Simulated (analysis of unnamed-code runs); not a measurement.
# Levels of Sn_S in a monolayer of ReS₂

Sn on an S site (Sn_S) in a single layer of ReS₂, cut from the P1̄ crystal, in a cell of 48 atoms before the defect (PBE). Dots mark filled levels, two electrons each.

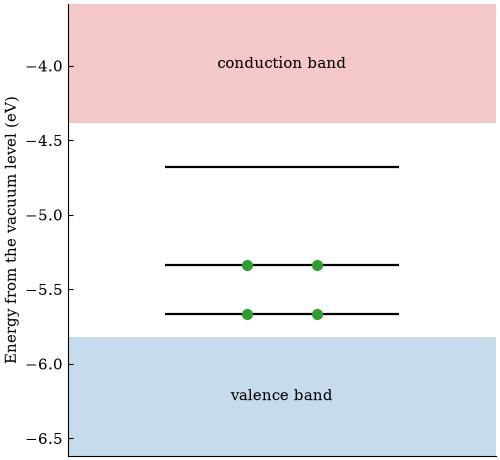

The host's gap runs from 5.82 to 4.39 eV below the vacuum, so it is 1.43 eV wide. Gaps by PBE fall short of measured ones as a rule, and spin–orbit coupling, left out here, shifts the band edges too. More than 0.15 eV from its edges the defect has two filled levels, 0.15 eV and 0.48 eV above the valence edge, and one empty one, 1.13 eV above the valence edge. The neutral defect costs 1.54 eV under Re-rich and 2.43 eV under S-rich conditions, with Sn taken from the pure element. The layer was cut from the bulk crystal; whether it can stand alone isn't tested. These are one-particle levels of the neutral defect at the zone centre; they show where charge could go, not at which Fermi level the charge changes.

Values given without a source come from calculations.

Wall times in the study that this comes from, which may hold more runs than are used here (cutoff 420 eV), all on 1 × NVIDIA GB200 (shared by up to 2 runs) with 32 threads of Arm Neoverse V2, shared host:

| run | level | formula | atoms | k-mesh | wall time |
| --- | --- | --- | --- | --- | --- |
| cell relaxation | PBE | ReS2 | 12 | 6×6×1 | 6.4 s |
| SCF | PBE | ReS2 | 48 | 2×2×1 | 2.6 s |
| relaxation of atoms | PBE | ReS2 | 48 | 2×2×1 | 4.5 s |
| SCF and bands | PBE | ReS2 | 12 | 4×4×1 | 4.1 s |
| relaxation of atoms | PBE | Re16SnS31 | 48 | 2×2×1 | 13 s |
| relaxation of atoms | PBE, spin-polarised | Re16SnS31 | 48 | 2×2×1 | 20 s |
| SCF and DOS | PBE | Re16SnS31 | 48 | 2×2×1 | 7.5 s |
| SCF | PBE, spin-polarised | Re16SnS31 | 48 | 2×2×1 | 15 s |
